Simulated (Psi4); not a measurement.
**BLYP/def2-SVPD run of C2H4O (acetaldehyde)**

Aim: the vertical ionisation energy of C2H4O (acetaldehyde) at BLYP/def2-SVPD, from 2 runs. 

The results are computed with Psi4 1.11.

6 further runs of the same task are left out: 4 that didn't finish, 2 set aside as unsound or not needed. Runs told in other sessions of the task aren't counted.

**Measured values to compare with.**

From NIST CCCBDB, for the gas: dipole moment 2.69 D.

The results are compared with them further down.

## 1. The system as given

The species is C2H4O (7 atoms), meant as a singlet with charge 0. SMILES: `CC=O`. Geometry: relaxed at PBE0-D4/def2-TZVP.

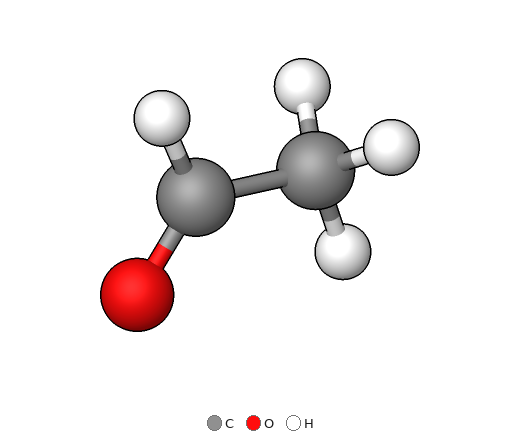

The structure, seen from a chosen angle (carbon grey, oxygen red, hydrogen white).

## 2. The energy at BLYP/def2-SVPD

The input, job.inp:

```
memory 2200 mb

molecule {
  0 1
  C     -0.499870     0.318980    -0.256180
  C      0.667960    -0.423170     0.307880
  O      1.559240    -0.892950    -0.343730
  H     -1.426940    -0.181110     0.041630
  H     -0.436060     0.378160    -1.341720
  H     -0.535360     1.324010     0.176110
  H      0.671030    -0.523920     1.416030
  symmetry c1
  no_reorient
  no_com
}

set {
  basis def2-SVPD
  puream true
  e_convergence 1e-09
  d_convergence 1e-08
  scf_type pk
  dft_radial_points 99
  dft_spherical_points 590
}

result, w = energy("blyp", return_wfn=True)
oeprop(w, "LOWDIN_CHARGES", "DIPOLE", "MAYER_INDICES")
print_variables()
```

On the command line:

```
$ psi4 -n 1 job.inp job.out
```

job.out:

```text
[...]
  Running in c1 symmetry.
[...]
  Nuclear repulsion =   69.998184062907569
[...]
  Multiplicity = 1
[...]
  Nalpha       = 12
  Nbeta        = 12
[...]
    Number of basis functions: 95
[...]
   @RKS iter   1:  -153.32090141479367   -8.63447e-02   8.93992e-03 DIIS/ADIIS
[...]
   @RKS iter  11:  -153.67489177703297   -8.17408e-11   8.39020e-09 DIIS
[...]
    Orbital Energies [Eh]
    ---------------------
    Doubly Occupied:
       1A    -18.797801     2A    -10.019600     3A     -9.940501
       4A     -0.955714     5A     -0.680030     6A     -0.517579
       7A     -0.429823     8A     -0.405002     9A     -0.389361
      10A     -0.356031    11A     -0.333188    12A     -0.217261
[...]
  @RKS Final Energy:  -153.67489177703297
   => Energetics <=
    Nuclear Repulsion Energy =             69.9981840629075691
    One-Electron Energy =                -346.2999447594280582
    Two-Electron Energy =                 143.4345945324034233
    DFT Exchange-Correlation Energy =     -20.8077256129158918
    Empirical Dispersion Energy =           0.0000000000000000
    VV10 Nonlocal Energy =                  0.0000000000000000
    Total Energy =                       -153.6748917770329683
[...]
 Multipole Moments:
 ------------------------------------------------------------------------------------
     Multipole            Electronic (a.u.)      Nuclear  (a.u.)        Total (a.u.)
 ------------------------------------------------------------------------------------
 L = 1.  Multiply by 2.5417464519 to convert [e a0] to [Debye]
 Dipole X            :        -23.1080536           22.2139763           -0.8940774
 Dipole Y            :         13.2895744          -12.7964694            0.4931050
 Dipole Z            :          4.4672895           -4.0583569            0.4089325
 Magnitude           :                                                    1.0998876
[...]
```

Wall time 20 s (1 thread of Intel Xeon Platinum 8259CL at 2.50GHz (Skylake/Cascade Lake), shared host); peak memory 0.9 GiB.

## 3. The doublet cation: energy and forces at UBLYP/def2-SVPD

The input, job.in:

```
memory 2200 MB

molecule geom {
  1 2
  C     -0.94461740     0.60278484    -0.48411004
  C      1.26226146    -0.79967540     0.58180888
  O      2.94653656    -1.68743094    -0.64955556
  H     -2.69652580    -0.34224830     0.07866930
  H     -0.82403397     0.71461883    -2.53548334
  H     -1.01168378     2.50201629     0.33279967
  H      1.26806292    -0.99006531     2.67590888
  units au
  symmetry c1
  no_reorient
  no_com
}

set globals {
  basis                def2-SVPD
  reference            uks
  puream               true
  e_convergence        1e-09
  d_convergence        1e-08
  scf_type             pk
  dft_radial_points    99
  dft_spherical_points 590
  maxiter              100
}

E, wfn = gradient('blyp', return_wfn=True)
oeprop(wfn, 'DIPOLE', 'LOWDIN_CHARGES', 'MAYER_INDICES')
```

On the command line:

```
$ psi4 -n 1 job.in job.out
```

job.out, shortened:

```text
[...]
  Running in c1 symmetry.
[...]
  Nuclear repulsion =   69.998184096392080
[...]
  Multiplicity = 2
[...]
  Nalpha       = 12
  Nbeta        = 11
[...]
    Number of basis functions: 95
[...]
   @UKS iter   1:  -153.11607548835215    1.18481e-01   6.44714e-03 DIIS/ADIIS
[...]
   @UKS iter  13:  -153.30757660961953   -5.48539e-12   3.14094e-09 DIIS
[...]
   @S^2 Observed:                7.540723228E-01
[...]
  @UKS Final Energy:  -153.30757660961953
   => Energetics <=
    Nuclear Repulsion Energy =             69.9981840963920803
    One-Electron Energy =                -338.9167222463938174
    Two-Electron Energy =                 136.0665720015181250
    DFT Exchange-Correlation Energy =     -20.4556104611359295
    Empirical Dispersion Energy =           0.0000000000000000
    VV10 Nonlocal Energy =                  0.0000000000000000
    Total Energy =                       -153.3075766096195309
  UHF NO Occupations:
  HONO-2 :   10  A 1.9993506
  HONO-1 :   11  A 1.9991213
[...]
  -Total Gradient:
     Atom            X                  Y                   Z
    ------   -----------------  -----------------  -----------------
       1        0.009110779859    -0.006734501049     0.015021479564
       2        0.005645521640    -0.003619596734     0.003088483348
       3       -0.010618713090     0.006091849112     0.002224040573
       4        0.007156362224     0.008766879669    -0.007175994938
       5       -0.002786742572     0.000802368061     0.009492286725
       6       -0.003622409978    -0.009437483252    -0.008802678228
       7       -0.004883482280     0.004129227179    -0.013842267521
[...]
 Multipole Moments:
 ------------------------------------------------------------------------------------
     Multipole            Electronic (a.u.)      Nuclear  (a.u.)        Total (a.u.)
 ------------------------------------------------------------------------------------
 L = 1.  Multiply by 2.5417464519 to convert [e a0] to [Debye]
 Dipole X            :        -21.9167972           22.2139762            0.2971790
 Dipole Y            :         12.5757759          -12.7964694           -0.2206935
 Dipole Z            :          4.5583927           -4.0583569            0.5000358
 Magnitude           :                                                    0.6221389
[...]
```

Run time: 44 s. Hardware: 1 thread of Intel Xeon Platinum 8259CL at 2.50GHz (Skylake/Cascade Lake), shared host; peak memory 0.9 GiB.

## 4. Results

Level: BLYP/def2-SVPD.

| quantity | value |
| --- | --- |
| singlet C2H4O: total energy | -153.67489 Eh |
| singlet C2H4O: dipole moment | 2.80 D |
| singlet C2H4O: HOMO energy | -5.91 eV |
| singlet C2H4O: LUMO energy | -1.90 eV |
| singlet C2H4O: HOMO–LUMO gap | 4.01 eV |
| doublet cation: total energy | -153.30758 Eh |
| doublet cation: HOMO energy (highest over α and β) | -15.86 eV |
| doublet cation: LUMO energy (lowest over α and β) | -14.09 eV |
| doublet cation: ⟨S²⟩ | 0.754 |
| doublet cation: largest force on an atom | 0.968 eV/Å |
| vertical ionisation energy (to the doublet cation) | 9.995 eV |

Removing an electron at fixed nuclei costs 10.00 eV (964 kJ/mol). −ε(HOMO) before ionisation, 5.91 eV, is 4.08 eV below this ionisation energy. At BLYP/def2-SVPD: The measured dipole moment is 2.69 D (NIST CCCBDB); the computed value is 0.11 D (4 %) too high.
